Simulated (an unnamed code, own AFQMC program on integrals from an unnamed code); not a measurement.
# NaO+ (singlet): quantum Monte Carlo beside coupled cluster, cc-pVDZ, part 2 of 3

unnamed code, Gaussian basis, and an in-house AFQMC program on its integrals; all values are calculated; cc-pVDZ, frozen cores.

## 12. CCSDTQ on RHF

Contents of in.yaml:

```yaml
crystal:
  periodic: [false, false, false]
  atoms:
    - {symbol: O, position_ang: [0.000000, 0.000000, 0.000000]}
    - {symbol: Na, position_ang: [0.000000, 0.000000, 2.515800]}
basis:
  gaussian: {orbitals: cc-pVDZ}
total_charge: 1
magnetization: {spin_polarized: false}
correlation: {method: ccsdtq, electrons: outside_noble_gas}
```

Started as:

```sh
$ dft run in.yaml --threads 1 --pin off --events-out ev --progress --plain --max-ram 1843MiB
```

What it wrote (excerpt; [...] marks lines left out):

```text
Functional definition: HF
  name "HF"
  cite "Fock, Z. Phys. 61, 126 (1930) doi:10.1007/BF01340294"
  parent pbe
[...]
534 factors; integrals over basis functions are off by at most 1.4e-7 eV
[...]
mean field -6431.34999253 eV, -236.3477529000 hartree, gradient 9.4e-7 eV, S^2 0.000000; 9 other end points of the search recorded, 0 dependent functions left out; unrestricted orbitals would lower it
[...]
reference -6431.34999253 eV, -236.3477529000 hartree; 3, 3 occupied and 23, 23 virtual orbitals, 534 factors
second order -3.29048173 eV of doubles, -0.00000000 eV of singles
cycle   1  -3.73360932 eV  change   -4.4e-1 eV  update   5.0e-2
[...]
cycle  39  -4.57899138 eV  change   -2.6e-8 eV  update   5.2e-7
WARN: these amplitudes may be one of several solutions (largest doubles amplitude 0.92, level shift 0.00 eV)
Total energy: -6435.92898392 eV, -236.5160277296 hartree
```

Wall time 34 s (1 thread of Arm Neoverse V1, shared host).

From the report: correlation -4.5790 eV; T1 0.006; largest double amplitude 0.92. The report flags that the cluster equations may have other roots.

## 13. CCSD(T) on RHF

Contents of in.yaml:

```yaml
crystal:
  periodic: [false, false, false]
  atoms:
    - {symbol: O, position_ang: [0.000000, 0.000000, 0.000000]}
    - {symbol: Na, position_ang: [0.000000, 0.000000, 2.515800]}
basis:
  gaussian: {orbitals: def2-TZVPP}
total_charge: 1
magnetization: {spin_polarized: false}
correlation: {method: ccsd_t, electrons: outside_noble_gas}
```

Same command.

What it wrote (excerpt; [...] marks lines left out):

```text
Functional definition: HF
  name "HF"
  cite "Fock, Z. Phys. 61, 126 (1930) doi:10.1007/BF01340294"
  parent pbe
[...]
487 factors; integrals over basis functions are off by at most 9.9e-4 eV
[...]
mean field -6431.86360952 eV, -236.3666279762 hartree, gradient 1.5e-6 eV, S^2 0.000000; 9 other end points of the search recorded, 0 dependent functions left out; unrestricted orbitals would lower it
[...]
6 core orbitals not correlated: weight in the atoms' cores, before any rotation towards them, 1.000 or more for the frozen orbitals, at most 0.000 for the correlated occupied ones
reference -6431.86360952 eV, -236.3666279762 hartree; 3, 3 occupied and 54, 54 virtual orbitals, 487 factors
second order -4.44439664 eV of doubles, -0.00000000 eV of singles
cycle   1  -5.34573566 eV  change    9.7e-7 eV  update   1.5e-6
perturbative correction -0.25682150 eV, -0.0094380160 hartree
Total energy: -6437.46616668 eV, -236.5725181542 hartree
```

Run time: 2.3 s. Hardware: 1 thread of Arm Neoverse V1, shared host.

From the report: correlation -5.6026 eV; T1 0.005; largest double amplitude 0.25.

## 14. CCSD(T) on RHF

in.yaml, as its differences from that of step 13:

```diff
@@ -6,3 +6,3 @@
 basis:
-  gaussian: {orbitals: def2-TZVPP}
+  gaussian: {orbitals: "def2-QZVPP.json"}
 total_charge: 1
```

Same command.

What it wrote (excerpt; [...] marks lines left out):

```text
Functional definition: HF
  name "HF"
  cite "Fock, Z. Phys. 61, 126 (1930) doi:10.1007/BF01340294"
  parent pbe
[...]
721 factors; integrals over basis functions are off by at most 7.9e-4 eV
[...]
mean field -6432.13946052 eV, -236.3767653135 hartree, gradient 8.4e-6 eV, S^2 0.000000; 9 other end points of the search recorded, 0 dependent functions left out; unrestricted orbitals would lower it
[...]
6 core orbitals not correlated: weight in the atoms' cores, before any rotation towards them, 1.000 or more for the frozen orbitals, at most 0.000 for the correlated occupied ones
reference -6432.13946052 eV, -236.3767653135 hartree; 3, 3 occupied and 106, 106 virtual orbitals, 721 factors
second order -4.90600456 eV of doubles, -0.00000000 eV of singles
cycle   1  -5.73883476 eV  change   -5.0e-7 eV  update   3.5e-6
perturbative correction -0.28313346 eV, -0.0104049629 hartree
Total energy: -6438.16142874 eV, -236.5980685637 hartree
```

It took 13 s on 1 thread of Arm Neoverse V1, shared host; peak memory 0.46 GiB.

From the report: correlation -6.0220 eV; T1 0.005; largest double amplitude 0.24.

## 15. Phaseless AFQMC, CISD trial on RHF

It reads the integrals that the CCSD(T) run on this determinant wrote.

Started as:

```sh
$ afqmc ham --method phaseless --trial cisd --walkers 190 --populations 1 --least-time 40 --time-step 0.005 --steps-per-block 50 --equilibration-blocks 28 --max-blocks 300 --target-error 0.00029 --factor-cut 1e-05 --seed 7803 --release-times 0.24,0.51,0.99,1.62,2.4 --release-step 0.03 --release-every 4 --taylor-order 6
```

What it wrote:

```text
orbitals 26  electrons 3 3  factors 161 of 295
reference energy -236.34775121 Eh
CCSD correlation -0.15444774 Eh in 16 cycles, weight of the determinant in the CISD state 0.8366
energy of the start -236.502199 Eh
 block  time / (1/Eh)  mean weight  energy / Eh
     1     0.250  1.0010  -236.502038
     2     0.500  1.0001  -236.502560
     3     0.750  1.0002  -236.503278
     4     1.000  1.0001  -236.504129
     5     1.250  0.9985  -236.503823
     6     1.500  0.9989  -236.505340
     7     1.750  1.0009  -236.503933
     8     2.000  0.9998  -236.504907
     9     2.250  0.9996  -236.504578
    10     2.500  1.0004  -236.505911
    17     4.250  1.0007  -236.506044
    25     6.250  0.9988  -236.516013
    33     8.250  0.9993  -236.511407
    41    10.250  1.0008  -236.510952
    49    12.250  0.9990  -236.513746
    57    14.250  1.0021  -236.514728
    65    16.250  1.0001  -236.515654
    73    18.250  0.9983  -236.523047
    81    20.250  1.0001  -236.511513
    89    22.250  0.9996  -236.514383
    97    24.250  0.9998  -236.517695
   105    26.250  0.9995  -236.515163
   113    28.250  1.0001  -236.513565
   121    30.250  1.0013  -236.509572
   129    32.250  1.0018  -236.507800
   137    34.250  1.0001  -236.511046
   145    36.250  1.0019  -236.511971
   153    38.250  0.9994  -236.510333
   161    40.250  0.9984  -236.516096
   169    42.250  1.0012  -236.511625
   177    44.250  0.9994  -236.509904
   185    46.250  1.0014  -236.517205
   193    48.250  0.9997  -236.518782
   201    50.250  0.9998  -236.521341
   209    52.250  1.0006  -236.513983
   217    54.250  0.9994  -236.513055
   225    56.250  0.9977  -236.514776
   233    58.250  0.9990  -236.514757
   241    60.250  1.0007  -236.511675
   249    62.250  0.9989  -236.513301
   257    64.250  0.9991  -236.515137
   265    66.250  1.0009  -236.512342
   273    68.250  1.0012  -236.516801
   281    70.250  0.9991  -236.516289
   289    72.250  1.0007  -236.510199
   297    74.250  1.0007  -236.514048
   305    76.250  1.0012  -236.514476
   313    78.250  0.9997  -236.517035
   321    80.250  0.9980  -236.511401
blocks merged  error / Eh  count
     1  0.000194  300
     2  0.000223  150
     4  0.000261  75
     8  0.000314  37
    16  0.000382  18
    32  0.000457  9
released: time / (1/Eh)  energy / Eh  error  mean overlap
  0.24  -236.513958  0.000399  0.9959
  0.51  -236.514363  0.000607  0.9976
  0.99  -236.514208  0.000444  0.9932
  1.62  -236.514077  0.000880  0.9987
  2.40  -236.514089  0.001006  1.0074
energy -236.513556 +/- 0.000382 Eh
```

Energy -6435.8617 ± 0.0104 eV. Caveats: constraint bias not in the error.

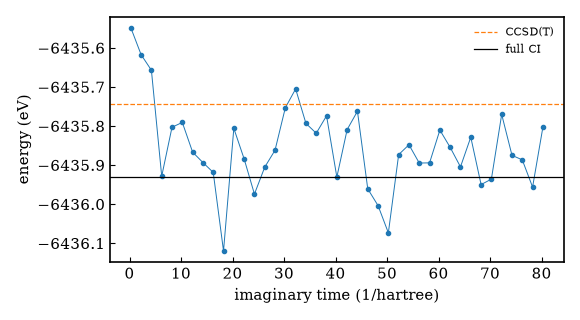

Block energies along the walk.

## 16. Phaseless AFQMC, single-determinant trial on RHF

It reads the integrals that the CCSD(T) run on this determinant wrote.

Started as:

```sh
$ afqmc ham --method phaseless --trial hf --walkers 380 --populations 1 --least-time 40 --time-step 0.005 --steps-per-block 20 --equilibration-blocks 112 --max-blocks 600 --target-error 0.00087 --factor-cut 1e-05 --seed 6827 --taylor-order 6
```

What it wrote:

```text
orbitals 26  electrons 3 3  factors 161 of 295
reference energy -236.34775121 Eh
CCSD correlation -0.15444774 Eh in 16 cycles, weight of the determinant in the CISD state 0.8366
energy of the start -236.347751 Eh
 block  time / (1/Eh)  mean weight  energy / Eh
     1     0.100  1.0002  -236.393353
     2     0.200  1.0006  -236.424255
     3     0.300  1.0016  -236.439801
     4     0.400  1.0022  -236.451377
     5     0.500  1.0011  -236.456832
     6     0.600  1.0006  -236.466310
     7     0.700  1.0015  -236.471105
     8     0.800  1.0015  -236.466028
     9     0.900  0.9999  -236.474312
    10     1.000  0.9998  -236.477993
    18     1.800  0.9999  -236.486451
    35     3.500  1.0003  -236.494988
    52     5.200  0.9995  -236.491660
    69     6.900  1.0003  -236.506122
    86     8.600  1.0002  -236.527857
   103    10.300  0.9994  -236.501486
   120    12.000  1.0002  -236.507691
   137    13.700  0.9989  -236.509156
   154    15.400  1.0002  -236.556545
   171    17.100  1.0000  -236.504295
   188    18.800  1.0005  -236.515562
   205    20.500  1.0002  -236.515383
   222    22.200  0.9999  -236.560090
   239    23.900  0.9985  -236.547763
   256    25.600  1.0012  -236.547601
   273    27.300  1.0001  -236.532597
   290    29.000  0.9995  -236.548169
   307    30.700  0.9998  -236.517075
   324    32.400  1.0000  -236.528533
   341    34.100  0.9996  -236.512536
   358    35.800  0.9997  -236.595993
   375    37.500  0.9982  -236.599380
   392    39.200  0.9986  -236.508876
   409    40.900  1.0000  -236.523304
   426    42.600  1.0006  -236.517152
   443    44.300  0.9992  -236.560423
   460    46.000  0.9996  -236.537919
   477    47.700  0.9998  -236.562459
   494    49.400  1.0010  -236.537716
   511    51.100  0.9995  -236.540162
   528    52.800  0.9996  -236.515724
   545    54.500  1.0002  -236.536077
   562    56.200  1.0003  -236.522847
   579    57.900  0.9997  -236.533741
   596    59.600  1.0011  -236.539622
   613    61.300  0.9994  -236.514435
   630    63.000  1.0009  -236.505217
   647    64.700  0.9982  -236.513378
   664    66.400  0.9997  -236.507050
   681    68.100  1.0008  -236.502388
   698    69.800  0.9998  -236.527814
blocks merged  error / Eh  count
     1  0.000765  600
     2  0.000984  300
     4  0.001274  150
     8  0.001631  75
    16  0.001939  37
    32  0.002160  18
    64  0.002779  9
energy -236.530159 +/- 0.002160 Eh
```

Energy -6436.3135 ± 0.0588 eV. Caveats: constraint bias not in the error; error above the target. The error still grows with block length (0.0528 to 0.0756 eV), so the bar may be too small.

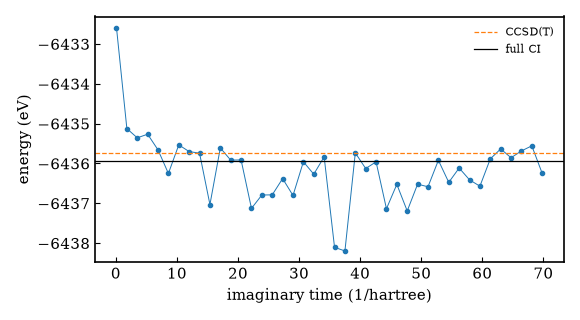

Block energies along the walk.

## 17. Free-projection AFQMC, CID trial on RHF (settings varied)

It reads the integrals that the CCSD(T) run on this determinant wrote.

Started as:

```sh
$ afqmc ham --method free --trial cid --walkers 20 --time-step 0.02 --max-blocks 30 --target-error 0.00058 --factor-cut 1e-05 --seed 7419 --times 0.0,0.5,1.0,2.0,3.0,4.0 --taylor-order 6
```

What it wrote:

```text
orbitals 26  electrons 3 3  factors 161 of 295
reference energy -236.34775121 Eh
CCSD correlation -0.15444774 Eh in 16 cycles, weight of the determinant in the CISD state 0.8366
repeat  energy at the last time / Eh  error
    10  -236.508727  0.003403
    20  -236.509368  0.002960
    30  -236.510308  0.002342
time / (1/Eh)  energy / Eh  error  mean overlap
  0.00  -236.504454  0.001513  1.2205
  0.50  -236.511148  0.000984  1.2104
  1.00  -236.509960  0.000793  1.2459
  2.00  -236.510529  0.001434  1.2040
  3.00  -236.513975  0.003769  1.1907
  4.00  -236.510308  0.002342  1.2067
energy -236.510308 +/- 0.002342 Eh
```

Energy -6435.7734 ± 0.0637 eV. The run doesn't count as converged. Caveats: remainder of the start not in the error; phase noise grows fast; error above the target.

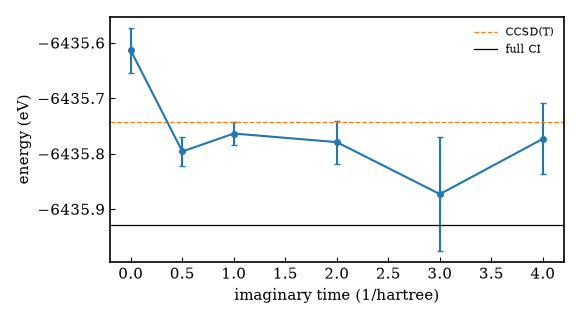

Energy against projection time, with error bars.

## 18. UHF

Contents of in.yaml:

```yaml
crystal:
  periodic: [false, false, false]
  atoms:
    - {symbol: O, position_ang: [0.000000, 0.000000, 0.000000]}
    - {symbol: Na, position_ang: [0.000000, 0.000000, 2.515800]}
basis:
  gaussian: {orbitals: cc-pVDZ}
total_charge: 1
magnetization: {spin_polarized: true, initial_magnetization: 0}
hamiltonian: {xc: hf}
output: {orbitals: {seedname: orbitals}}
```

Started as:

```sh
$ dft run in.yaml --threads 1 --pin off --events-out ev --progress --plain --max-ram 1843MiB
```

What it wrote (excerpt; [...] marks lines left out):

```text
Functional definition: HF
  name "HF"
  cite "Fock, Z. Phys. 61, 126 (1930) doi:10.1007/BF01340294"
  parent pbe
[...]
295 factors; integrals over basis functions are off by at most 6.0e-4 eV
[...]
mean field -6433.78702261 eV, -236.4373121034 hartree, gradient 2.5e-6 eV, S^2 1.005237; 7 other end points of the search recorded, 0 dependent functions left out
reference -6433.78702261 eV, -236.4373121034 hartree; 9, 9 occupied and 23, 23 virtual orbitals, 295 factors
Total energy: -6433.78702261 eV, -236.4373121034 hartree
```

Wall time 0.42 s (1 thread of Arm Neoverse V1, shared host).

From the report: ⟨S²⟩ of the determinant 1.005 (pure singlet: 0.00). The determinant is far from a pure spin state, so its energy mixes those of several spin states (harmless only where they are near-degenerate, as at dissociation).

## 19. CCSD(T) on UHF

in.yaml, as its differences from that of step 18:

```diff
@@ -9,3 +9,2 @@
 magnetization: {spin_polarized: true, initial_magnetization: 0}
-hamiltonian: {xc: hf}
-output: {orbitals: {seedname: orbitals}}
+correlation: {method: ccsd_t, electrons: outside_noble_gas, hamiltonian_folder: ham}
```

Same command.

What it wrote (excerpt; [...] marks lines left out):

```text
Functional definition: HF
  name "HF"
  cite "Fock, Z. Phys. 61, 126 (1930) doi:10.1007/BF01340294"
  parent pbe
[...]
295 factors; integrals over basis functions are off by at most 6.0e-4 eV
[...]
mean field -6433.78702261 eV, -236.4373121034 hartree, gradient 1.1e-6 eV, S^2 1.005237; 15 other end points of the search recorded, 0 dependent functions left out
determinant -6433.78702261 eV, -236.4373121034 hartree, with singles and doubles -6437.37037222 eV, -236.5689977728 hartree
[...]
reference -6433.78702261 eV, -236.4373121034 hartree; 3, 3 occupied and 23, 23 virtual orbitals, 295 factors
second order -2.77873642 eV of doubles, -0.00000000 eV of singles
cycle   1  -3.61851939 eV  change   -7.7e-7 eV  update   1.3e-6
perturbative correction -0.29837159 eV, -0.0109649536 hartree
WARN: the results are in doubt because among natural orbitals full CI differs from the method by +2.240 eV
Total energy: -6437.70391359 eV, -236.5812551920 hartree
In doubt: among natural orbitals full CI differs from the method by +2.240 eV
```

Run time: 1.5 s. Hardware: 1 thread of Arm Neoverse V1, shared host.

From the report: ⟨S²⟩ of the determinant 1.005 (pure singlet: 0.00); correlation -3.9169 eV; T1 0.007; largest double amplitude 0.26. The determinant is far from a pure spin state, so its energy mixes those of several spin states (harmless only where they are near-degenerate, as at dissociation). The program marks this result as in doubt; its last lines say why.

This run also writes the integrals to the folder ham.

[end of part 2 of 3]
